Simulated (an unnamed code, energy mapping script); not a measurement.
# Ba2CoWO6: energy mapping under LDA+25 % on-site EXX

How strongly do the moments of Ba2CoWO6 couple under LDA+25 % on-site EXX? The plan is to run several orders and fit a Heisenberg model.

Calculated with the unnamed code; LDA with 25 % exact exchange on Co d, ortho-atomic projectors; plane waves, collinear spin, no spin–orbit coupling.

**1. Starting point**

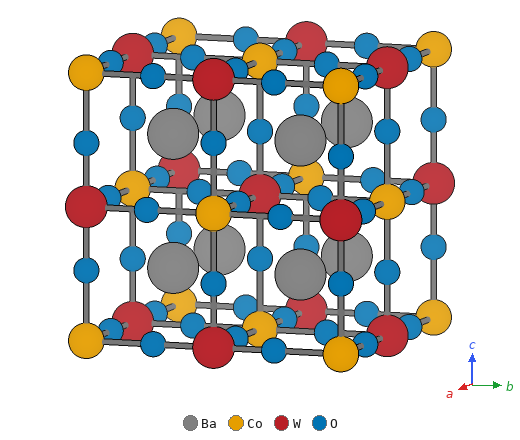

The cell as given, slightly off an axis (barium grey, cobalt orange, tungsten red, oxygen blue). This picture shows the conventional cell, with its axes. Some periodic images of atoms are drawn too.

Exact exchange inside the open shell alone is meant to stand in for a hybrid functional at about the cost of a +U run; the other states stay uncorrected.

**2. Parallel start in cell A (20 atoms)**

The parallel order is the zero of energy for this cell and mesh.

input.yaml

```yaml
crystal:
  lattice:
    - [0.0, -4.053995, -4.053995]
    - [0.0, 4.053995, -4.053995]
    - [8.10799, 0.0, 0.0]
  atoms:
    - { symbol: Ba, position: [0.0, 0.5, 0.75] }
    - { symbol: Ba, position: [0.5, 0.0, 0.25] }
    - { symbol: Ba, position: [0.0, 0.5, 0.25] }
    - { symbol: Ba, position: [0.5, 0.0, 0.75] }
    - { symbol: Co, position: [0.5, 0.5, 0.5], spin: 3.0 }
    - { symbol: Co, position: [0.0, 0.0, 0.0], spin: 3.0 }
    - { symbol: W, position: [0.5, 0.5, 0.0] }
    - { symbol: W, position: [0.0, 0.0, 0.5] }
    - { symbol: O, position: [0.5, 0.5, 0.7625] }
    - { symbol: O, position: [0.0, 0.0, 0.2625] }
    - { symbol: O, position: [0.7375, 0.2625, 0.0] }
    - { symbol: O, position: [0.2375, 0.7625, 0.5] }
    - { symbol: O, position: [0.5, 0.5, 0.2375] }
    - { symbol: O, position: [0.0, 0.0, 0.7375] }
    - { symbol: O, position: [0.2625, 0.7375, 0.0] }
    - { symbol: O, position: [0.7625, 0.2375, 0.5] }
    - { symbol: O, position: [0.7375, 0.7375, 0.0] }
    - { symbol: O, position: [0.2375, 0.2375, 0.5] }
    - { symbol: O, position: [0.2625, 0.2625, 0.0] }
    - { symbol: O, position: [0.7625, 0.7625, 0.5] }
magnetization:
  spin_polarized: true
kpoints:
  mp_grid: { grid: [5, 5, 3] }
hamiltonian:
  xc: lda
  hubbard:
    sites: [{ species: Co, l: d, exx: { coeff: 0.25 } }]
    projectors: ortho-atomic
scf:
  occupations: { method: fermi_dirac, width: 0.05 }
output:
  eigenvalues: true
```

On the command line:

```
> dft run input.yaml --threads 8 --pin off --max-ram 14336MiB --backend cpu --events-out ev --progress --plain --runs-dir out
```

Numbers of over 12 decimals in the logs are rounded to 6 here.

Log:

```text
Engine: dft, aarch64-unknown-linux-gnu
Pseudopotentials: kind: paw
Pseudopotential: Ba, paw, valence charge 10, recommended cutoff 420 eV (normal), Ba.paw
Pseudopotential: Co, paw, valence charge 17, recommended cutoff 420 eV (normal), Co.paw
Pseudopotential: W, paw, valence charge 14, recommended cutoff 420 eV (normal), W.paw
Pseudopotential: O, paw, valence charge 6, recommended cutoff 420 eV (normal), O.paw
Functional definition: SPW92
  exchange = slater_x
  correlation = pw_c
Crystal: 20 atoms, lattice volume = 266.508 Å³
Basis set: ecut = 420 eV, 5223 PW (Γ)
Bands: 110, of which v1, the nominal top of the filled ones, is band 87 counted from 1 (86 counted from 0)
Symmetry: 32 space group operations
Space group: Fm-3m (ITA 225), of the structure as read, at distance tolerance 6.4e-5 Å
Magnetic group: BNS 225.116 (UNI 1618), of the structure as read, at distance tolerance 6.4e-5 Å
k-points: 12 of 75
Non-local potential: Ba, projectors of the file, l = 0: 3, l = 1: 2, l = 2: 2, l = 3: 2
Non-local potential: Co, projectors of the file, l = 0: 3, l = 1: 2, l = 2: 3, l = 3: 1
Non-local potential: W, projectors of the file, l = 0: 3, l = 1: 2, l = 2: 2, l = 3: 1
Non-local potential: O, projectors of the file, l = 0: 2, l = 1: 2, l = 2: 1
PAW form: soft (Blöchl's): semilocal exchange-correlation on the pseudo side does not see the compensation charge
PAW frozen core: Ba, regenerated for the run's functional, and the local potential with it (the file was generated under x = pbe(κ = 0.804, μ = 0.219515), c = pbe(β = 0.066725))
PAW frozen core: Co, regenerated for the run's functional, and the local potential with it (the file was generated under x = pbe(κ = 0.804, μ = 0.219515), c = pbe(β = 0.066725))
PAW frozen core: W, regenerated for the run's functional, and the local potential with it (the file was generated under x = pbe(κ = 0.804, μ = 0.219515), c = pbe(β = 0.066725))
PAW frozen core: O, regenerated for the run's functional, and the local potential with it (the file was generated under x = pbe(κ = 0.804, μ = 0.219515), c = pbe(β = 0.066725))
PAW one-centre angular grid: Ba, 194 points (default); XC on 64 Gauss nodes
PAW one-centre angular grid: Co, 590 points (default); XC on 64 Gauss nodes
PAW one-centre angular grid: W, 590 points (default); XC on 64 Gauss nodes
PAW one-centre angular grid: O, 110 points (default); XC on 64 Gauss nodes
Initial density: superposition of atomic densities (chi_scale 0.1, normalization cell, long waves kept (reshape's long-wave potential 0.01 eV rms))
Starting moments: Σ|m| = 6 μB on 2 of 20 sites
Initial wavefunctions: pseudopotential atomic-orbital guess
Functional: x = slater, c = lda
SCF iter   1: F=—  HF=-60190.632872 eV  |F-HF|=—  |Δ(HF+E_count)|=         —  Δρ=1.88e-1 (↑5.62e-2 ↓1.88e-1)  dr2=1.85e2  dr2_m=1.36e1  M=2.642 μB ∫|m|=2.700 μB  β_m=0.30  ethr=3.10e-3  ⟨swp⟩=8.7  Hψ=13349  notcnv=0  defer=35
preconditioner: auto → Kerker (q_TF=auto, 2.541 Å⁻¹)  [metal: Δε(μ)=0.010 eV  Ē_g=12.223 eV  σ=0.050 eV  W_gap=0.05  n_scr=66 (ndim 8)  ℏωp=26.3 eV  f_vac=0.000  D(μ)=14.03/eV (n_scr^D=122)]
spin=Collinear: Kerker preconditioning applied to the charge; magnetization (m = ρ↑ − ρ↓) channel mixes plain (no charge-response kernel on spin).
SCF iter   2: F=—  HF=-60177.287942 eV  |F-HF|=—  |Δ(HF+E_count)|=    1.33e1  Δρ=7.16e-2 (↑3.73e-2 ↓7.16e-2)  dr2=3.20e1  dr2_m=1.92e0  M=6.000 μB ∫|m|=6.230 μB  β_m=1.00  ethr=3.10e-3  ⟨swp⟩=4.0  Hψ=6517  notcnv=0  defer=322
SCF iter   3: F=—  HF=-60172.506399 eV  |F-HF|=—  |Δ(HF+E_count)|=    4.78e0  Δρ=2.65e-2 (↑2.65e-2 ↓2.64e-2)  dr2=1.57e1  dr2_m=6.10e-3  M=6.000 μB ∫|m|=6.180 μB  β_m=0.30  ethr=3.10e-3  ⟨swp⟩=3.6  Hψ=5942  notcnv=0  defer=366
SCF iter   4: F=—  HF=-60170.121958 eV  |F-HF|=—  |Δ(HF+E_count)|=    2.38e0  Δρ=1.73e-2 (↑1.72e-2 ↓1.73e-2)  dr2=2.79e0  dr2_m=1.34e-2  M=6.000 μB ∫|m|=6.216 μB  β_m=0.30  ethr=3.10e-3  ⟨swp⟩=4.3  Hψ=7242  notcnv=0  defer=341
SCF iter   5: F=—  HF=-60170.231176 eV  |F-HF|=—  |Δ(HF+E_count)|=   1.09e-1  Δρ=2.64e-2 (↑1.31e-2 ↓2.64e-2)  dr2=3.21e0  dr2_m=1.56e-1  M=6.000 μB ∫|m|=6.512 μB  β_m=1.00  ethr=1.60e-3  ⟨swp⟩=3.1  Hψ=6168  notcnv=0  defer=374
SCF iter   6: F=—  HF=-60169.755474 eV  |F-HF|=—  |Δ(HF+E_count)|=   4.76e-1  Δρ=1.00e-2 (↑8.54e-3 ↓1.00e-2)  dr2=7.23e-1  dr2_m=2.36e-2  M=6.000 μB ∫|m|=6.441 μB  β_m=0.30  ethr=1.60e-3  ⟨swp⟩=3.0  Hψ=4854  notcnv=0  defer=386
SCF iter   7: F=—  HF=-60169.831312 eV  |F-HF|=—  |Δ(HF+E_count)|=   7.58e-2  Δρ=1.06e-2 (↑4.05e-3 ↓1.06e-2)  dr2=2.62e-1  dr2_m=8.78e-2  M=6.000 μB ∫|m|=6.257 μB  β_m=0.30  ethr=4.15e-4  ⟨swp⟩=2.5  Hψ=4356  notcnv=0  defer=390
SCF iter   8: F=—  HF=-60170.034397 eV  |F-HF|=—  |Δ(HF+E_count)|=   2.03e-1  Δρ=7.58e-3 (↑2.62e-3 ↓7.58e-3)  dr2=3.04e-2  dr2_m=5.86e-2  M=6.000 μB ∫|m|=6.297 μB  β_m=1.00  ethr=1.50e-4  ⟨swp⟩=3.9  Hψ=5727  notcnv=0  defer=373
SCF iter   9: F=—  HF=-60170.202487 eV  |F-HF|=—  |Δ(HF+E_count)|=   1.68e-1  Δρ=2.70e-3 (↑1.77e-3 ↓2.70e-3)  dr2=3.19e-2  dr2_m=8.08e-4  M=6.000 μB ∫|m|=6.301 μB  β_m=1.00  ethr=1.74e-5  ⟨swp⟩=2.5  Hψ=4491  notcnv=0  defer=373
[...]
an SCF along what the orbitals of the run's state read of its open shells (or to have them read: on a GPU, or by another smearing), with 28 of the crystal's symmetry operations given up (24 k-points in place of 12), reached no lower state that the run goes on to. This is no proof of a minimum
Symmetry: 2 space group operations
k-points: 38 of 75
iter 1 solved again at ethr=1.14e-12 eV; its pass at ethr=5.75e-7 eV (dr2=1.98e-9 eV) is discarded
SCF iter   1: F=—  HF=-60172.303468 eV  |F-HF|=—  |Δ(HF+E_count)|=         —  Δρ=6.72e-7 (↑6.72e-7 ↓5.71e-7)  dr2=1.97e-9  dr2_m=2.84e-10  M=6.000 μB ∫|m|=6.069 μB  ethr=1.14e-12  ⟨swp⟩=2.0  Hψ=32472  notcnv=0
spin=Collinear: Resta preconditioning applied to the charge; magnetization (m = ρ↑ − ρ↓) channel mixes plain (no charge-response kernel on spin).
SCF iter   2: F=—  HF=-60172.303469 eV  |F-HF|=—  |Δ(HF+E_count)|=   6.99e-7  Δρ=2.08e-5 (↑2.02e-5 ↓2.08e-5)  dr2=5.25e-6  dr2_m=1.99e-8  M=6.000 μB ∫|m|=6.069 μB  ethr=5.75e-7  ⟨swp⟩=1.0  Hψ=22420  notcnv=0
SCF iter   3: F=-60172.303468 eV  HF=-60172.303468 eV  |F-HF|=2.69e-8  |Δ(HF+E_count)|=   6.84e-7  Δρ=1.12e-6 (↑1.08e-6 ↓1.12e-6)  dr2=2.94e-8  dr2_m=4.21e-10  M=6.000 μB ∫|m|=6.069 μB  ethr=5.75e-11  ⟨swp⟩=2.4  Hψ=18877  notcnv=0
an SCF along what the orbitals of the run's state read of its open shells (or to have them read: on a GPU, or by another smearing), with 30 of the crystal's symmetry operations given up (38 k-points in place of 12), reached no lower state that the run goes on to. This is no proof of a minimum
iter 1 solved again at ethr=2.88e-11 eV; its pass at ethr=5.75e-7 eV (dr2=5.01e-8 eV) is discarded
SCF iter   1: F=—  HF=-60170.370215 eV  |F-HF|=—  |Δ(HF+E_count)|=         —  Δρ=3.25e-6 (↑1.80e-6 ↓3.25e-6)  dr2=6.45e-8  dr2_m=1.88e-9  M=6.000 μB ∫|m|=6.282 μB  ethr=2.88e-11  ⟨swp⟩=2.7  Hψ=33622  notcnv=0
spin=Collinear: Kerker preconditioning applied to the charge; magnetization (m = ρ↑ − ρ↓) channel mixes plain (no charge-response kernel on spin).
SCF iter   2: F=—  HF=-60172.278166 eV  |F-HF|=—  |Δ(HF+E_count)|=    1.91e0  Δρ=1.56e-3 (↑1.56e-3 ↓1.06e-3)  dr2=1.04e-2  dr2_m=1.32e-3  M=6.000 μB ∫|m|=6.082 μB  ethr=1.07e-5  ⟨swp⟩=2.0  Hψ=10959  notcnv=0
preconditioner: auto → Resta (q_TF=auto, 2.541 Å⁻¹)  ε∞=5.2  [insulator: Δε(μ)=2.167 eV  Ē_g=13.242 eV  σ=0.050 eV  W_gap=1.00  n_scr=66 (ndim 8)  ℏωp=27.1 eV  f_vac=0.000  D(μ)=0.00/eV (n_scr^D=0)  ε∞_Penn≈5.2]
spin=Collinear: Resta preconditioning applied to the charge; magnetization (m = ρ↑ − ρ↓) channel mixes plain (no charge-response kernel on spin).
SCF iter   3: F=—  HF=-60172.275698 eV  |F-HF|=—  |Δ(HF+E_count)|=   2.47e-3  Δρ=2.35e-4 (↑9.79e-5 ↓2.35e-4)  dr2=1.26e-4  dr2_m=2.53e-5  M=6.000 μB ∫|m|=6.075 μB  ethr=5.75e-7  ⟨swp⟩=2.0  Hψ=7768  notcnv=0
SCF iter   4: F=—  HF=-60172.275663 eV  |F-HF|=—  |Δ(HF+E_count)|=   3.42e-5  Δρ=2.40e-5 (↑2.40e-5 ↓1.29e-5)  dr2=1.62e-6  dr2_m=2.90e-7  M=6.000 μB ∫|m|=6.073 μB  ethr=1.24e-7  ⟨swp⟩=2.0  Hψ=6453  notcnv=0
an SCF from an earlier converged SCF that another search, or another magnetic order, replaced, along what its orbitals showed of its open shells (or to have them read), with 16 of the crystal's symmetry operations given up, reached no lower state that the run goes on to. This is no proof of a minimum
SCF converged after 2 iterations
Stability not told: the SCF's own minimisation came to no verdict on its close; the lowest value that the minimisation read is 2.9e-2 (residual 2.3e-3): no lower mode is shown, and none is ruled out
Magnetization: 6.0000 μB (90.0000 up, 84.0000 down)
Absolute magnetization: 6.0659 μB (∫|ρ↑−ρ↓|, with the PAW one-centre terms)
Spin contamination: 0.0141 ħ² per cell (⟨S²⟩ above its minimum at these occupations)
Per-site moments (μB) at R_I (Å): [(-0.00112381, 1.183214), (-0.00112381, 1.183214), (-0.00112381, 1.183214), (-0.00112381, 1.183214), (2.654986, 0.877943), (2.654986, 0.877943), (0.013457, 0.794330), (0.013457, 0.794330), (0.026064, 0.794330), (0.026064, 0.794330), (0.026077, 0.794330), (0.026077, 0.794330), (0.026064, 0.794330), (0.026064, 0.794330), (0.026077, 0.794330), (0.026077, 0.794330), (0.026077, 0.794330), (0.026077, 0.794330), (0.026077, 0.794330), (0.026077, 0.794330)]
Free energy (F): -60172.303468 eV
Harris-Foulkes:  -60172.303468 eV  (|F-HF|=1.15e-9)
Internal energy: -60172.303468 eV  (E = F + TS)
E sigma→0 (E₀):  -60172.303468 eV
Fermi energy:    11.686467 eV
--- Per-component energies (eV) ---
  E_band       = -1085.230557
  E_kinetic    = 4547.789588
  E_local      = -15032.050313  (includes V_loc(G=0)·N_el)
  E_nonlocal   = 1779.538427
  E_hartree    = 6003.944943
  E_xc         = -2379.902621
  E_vxc        = -2545.123842  (∫ρ·V_xc dr)
  E_hubbard    = 10.624535  (on-site DFT+U / exact-exchange correction)
  E_vhub       = -18.635437  (the Hubbard potential's part of the band-sum identity)
  E_paw        = -41516.670550  (= ΣΔE_a)
  E_vpaw       = -1824.666566  (= ΣTr[D̂ρ^β])
  E_aug_tail   = 0.029313  (compensation charges beyond the density's cutoff)
  E_ewald      = -13589.302719
  E_core_change = 3.695927  (= ΣΔE_core)
  E_smearing   = -0.000000  (= −TS)
  E_closure    = 0.000000  (closes the sum)
  Σ components = -60172.303468   (vs F -60172.303468, Δ=0.00e0)
--- On-site exact exchange (per corrected site; eV) ---
  site 4 (l=d): alpha=0.2500 dc=exchange radial=all-electron (raw norm 1.0000)  F^k = [24.0241, 10.8035, 6.6660, 0.0000]  J_bar=1.2478  alpha(F0-J_bar)=5.6941
           E_x^HF=-98.404433  E_dc=-119.653504  alpha(E_x^HF-E_dc)=5.312268
  site 5 (l=d): alpha=0.2500 dc=exchange radial=all-electron (raw norm 1.0000)  F^k = [24.0241, 10.8035, 6.6660, 0.0000]  J_bar=1.2478  alpha(F0-J_bar)=5.6941
           E_x^HF=-98.404433  E_dc=-119.653504  alpha(E_x^HF-E_dc)=5.312268
--- Band table (eV; the first three rows and the last of 48) ---
  k-point 0 ↑: bands = [... 83 lower, 9.6997, 9.7011, 9.7148, 9.9893, 10.0338, 10.0375, 10.0418, 13.2119, ... 19 higher]
  k-point 1 ↑: bands = [... 83 lower, 9.7681, 9.7919, 9.8730, 9.8899, 9.9372, 10.0017, 10.0257, 13.2954, ... 19 higher]
  k-point 2 ↑: bands = [... 83 lower, 9.7103, 9.7767, 9.8138, 9.8868, 9.9406, 9.9826, 10.0683, 13.3119, ... 19 higher]
  k-point 23 ↓: bands = [... 83 lower, 10.2898, 13.3245, 13.3406, 13.8327, 13.8807, 14.0895, 14.1097, 14.3419, ... 19 higher]
Occupation matrices written to <dir>
```

Wall time 7.4 min (8 threads of Arm Neoverse V2, shared host); peak memory 6.3 GiB.

Reading the cycles: dr2 is the Hartree energy of the density residual (eV), the measure of convergence; HF is the Harris–Foulkes estimate of the energy, which meets the free energy F at convergence.

Spin moment in the sphere by atom:

| atom | spin moment in the sphere (μB) |
| --- | --- |
| Ba1 | 0.00 |
| Ba2 | 0.00 |
| Ba3 | 0.00 |
| Ba4 | 0.00 |
| Co5 | 2.65 |
| Co6 | 2.65 |
| W7 | 0.01 |
| W8 | 0.01 |
| O9 | 0.03 |
| O10 | 0.03 |
| O11 | 0.03 |
| O12 | 0.03 |
| O13 | 0.03 |
| O14 | 0.03 |
| O15 | 0.03 |
| O16 | 0.03 |
| O17 | 0.03 |
| O18 | 0.03 |
| O19 | 0.03 |
| O20 | 0.03 |

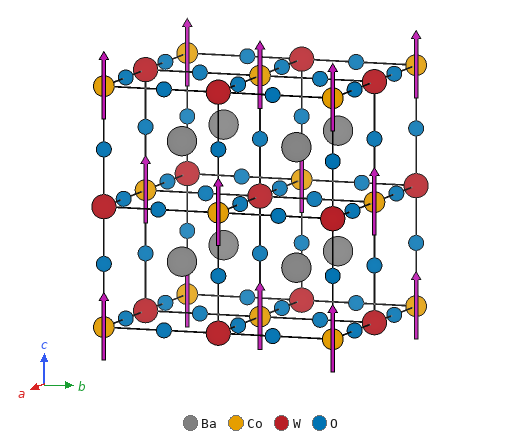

Spin moment in the sphere as arrows, the longest 2.65 μB. Up and down stand for the sign. Arrows give size and sign along the axis of quantisation, drawn up and down the page. Some periodic images of atoms are drawn too.

The run ends ferromagnetic.

**3. Run 2 (compensated +−; cell A, 20 atoms)**

This order reverses 8 of the 12 neighbours at 5.73 Å, counted for an average magnetic atom.

input.yaml, as its differences from that of step 2:

```diff
@@ -11,3 +11,3 @@
     - { symbol: Co, position: [0.5, 0.5, 0.5], spin: 3.0 }
-    - { symbol: Co, position: [0.0, 0.0, 0.0], spin: 3.0 }
+    - { symbol: Co, position: [0.0, 0.0, 0.0], spin: -3.0 }
     - { symbol: W, position: [0.5, 0.5, 0.0] }
```

Log:

```text
[...]
Crystal: 20 atoms, lattice volume = 266.508 Å³
Basis set: ecut = 420 eV, 5223 PW (Γ)
Bands: 110, of which v1, the nominal top of the filled ones, is band 87 counted from 1 (86 counted from 0)
Symmetry: 16 space group operations
[...]
k-points: 12 of 75
[...]
Starting moments: Σ|m| = 6 μB on 2 of 20 sites
Starting magnetic order: antiferromagnet; a translation exchanges its spin sublattices: spin-degenerate at every k-point
[...]
SCF iter   1: F=—  HF=-60190.626891 eV  |F-HF|=—  |Δ(HF+E_count)|=         —  Δρ=1.39e-1 (↑1.39e-1 ↓1.39e-1)  dr2=1.84e2  dr2_m=1.36e1  M=0.000 μB ∫|m|=2.744 μB  β_m=0.30  ethr=3.10e-3  ⟨swp⟩=6.2  Hψ=11947  notcnv=0  defer=203
[...]
SCF iter   7: F=—  HF=-60171.536987 eV  |F-HF|=—  |Δ(HF+E_count)|=   1.98e-1  Δρ=2.99e-3 (↑2.98e-3 ↓2.99e-3)  dr2=6.38e-2  dr2_m=3.56e-3  M=-0.000 μB ∫|m|=6.160 μB  β_m=0.30  ethr=5.12e-4  ⟨swp⟩=3.2  Hψ=5421  notcnv=0  defer=355
[...]
spin-set hold released at iteration 7 (site moments contracting): the magnetisation degrees of freedom join the quasi-Newton model from the next iteration; the mixer history was flushed
SCF iter   8: F=—  HF=-60171.759083 eV  |F-HF|=—  |Δ(HF+E_count)|=   2.22e-1  Δρ=2.07e-3 (↑2.07e-3 ↓2.07e-3)  dr2=4.50e-2  dr2_m=2.01e-3  M=-0.000 μB ∫|m|=6.146 μB  β_m=0.65  ethr=3.67e-5  ⟨swp⟩=2.4  Hψ=5333  notcnv=0  defer=356
[...]
SCF iter  16: F=-60171.979233 eV  HF=-60171.979233 eV  |F-HF|=5.12e-9  |Δ(HF+E_count)|=   1.81e-7  Δρ=2.45e-6 (↑2.41e-6 ↓2.45e-6)  dr2=3.50e-8  dr2_m=8.21e-10  M=-0.000 μB ∫|m|=6.100 μB  ethr=5.75e-11  ⟨swp⟩=19.3  Hψ=17640  notcnv=0
SCF 1 converged in 16 iterations: F = -60171.979233 eV  dr2 = 3.50e-8
[...]
Symmetry: 4 space group operations
k-points: 24 of 75
[...]
SCF 2 converged in 8 iterations: F = -60172.303939 eV  dr2 = 1.51e-9
[...]
SCF 3 converged in 2 iterations: F = -60172.303939 eV  dr2 = 7.20e-10
Symmetry: 2 space group operations
k-points: 38 of 75
[...]
SCF converged after 2 iterations
[...]
Magnetization: 0.0000 μB (87.0000 up, 87.0000 down)
Absolute magnetization: 6.0516 μB (∫|ρ↑−ρ↓|, with the PAW one-centre terms)
[...]
Per-site moments (μB) at R_I (Å): [(-0.000224693, 1.183214), (0.000224692, 1.183214), (-0.000224693, 1.183214), (0.000224692, 1.183214), (2.654612, 0.877943), (-2.654612, 0.877943), (-0.00452513, 0.794330), (0.00452514, 0.794330), (0.025968, 0.794330), (-0.025968, 0.794330), (-0.026089, 0.794330), (0.026089, 0.794330), (0.025968, 0.794330), (-0.025968, 0.794330), (-0.026089, 0.794330), (0.026089, 0.794330), (-0.026089, 0.794330), (0.026089, 0.794330), (-0.026089, 0.794330), (0.026089, 0.794330)]
Free energy (F): -60172.303939 eV
[...]
Internal energy: -60172.303939 eV  (E = F + TS)
E sigma→0 (E₀):  -60172.303939 eV
Fermi energy:    11.770485 eV
[...]
--- On-site exact exchange (per corrected site; eV) ---
[...]
E_x^HF=-98.405222  E_dc=-119.653497  alpha(E_x^HF-E_dc)=5.312069
[...]
E_x^HF=-98.405224  E_dc=-119.653501  alpha(E_x^HF-E_dc)=5.312069
--- Band table (eV; the first three rows and the last of 48) ---
  k-point 0 ↑: bands = [... 83 lower, 10.0544, 10.0600, 10.0638, 10.0932, 12.9496, 13.3606, 13.6214, 13.6378, ... 19 higher]
  k-point 1 ↑: bands = [... 83 lower, 9.8953, 10.0102, 10.0559, 10.1344, 13.0644, 13.3971, 13.6578, 13.7402, ... 19 higher]
  k-point 2 ↑: bands = [... 83 lower, 9.9540, 9.9954, 9.9997, 10.1045, 13.1226, 13.4283, 13.6206, 13.6588, ... 19 higher]
  k-point 23 ↓: bands = [... 83 lower, 9.8598, 10.0223, 10.0476, 10.2464, 13.3155, 13.4300, 13.8232, 13.8764, ... 19 higher]
Occupation matrices written to <dir>
```

The job ended after 4.3 min (8 threads; peak memory 6.4 GiB; 34 min of CPU time).

[end of part 1 of 2]

[Logs and program files are shortened in this print: banners, set-up blocks, solver, clock and traceback lines can be left out without a mark of their own.]

[Logs are printed without paths, hosts, clocks, repeated set-up lines and the standing remarks that a program may print on its own settings, such as how far it seeks lower states.]

[Hosts, paths, dates, database ids (printed as entryN), source tags and the programs' standing remarks are cut or masked in the printed files.]

[Where a cell is said to come from a database of computed structures, the database is the Materials Project.]
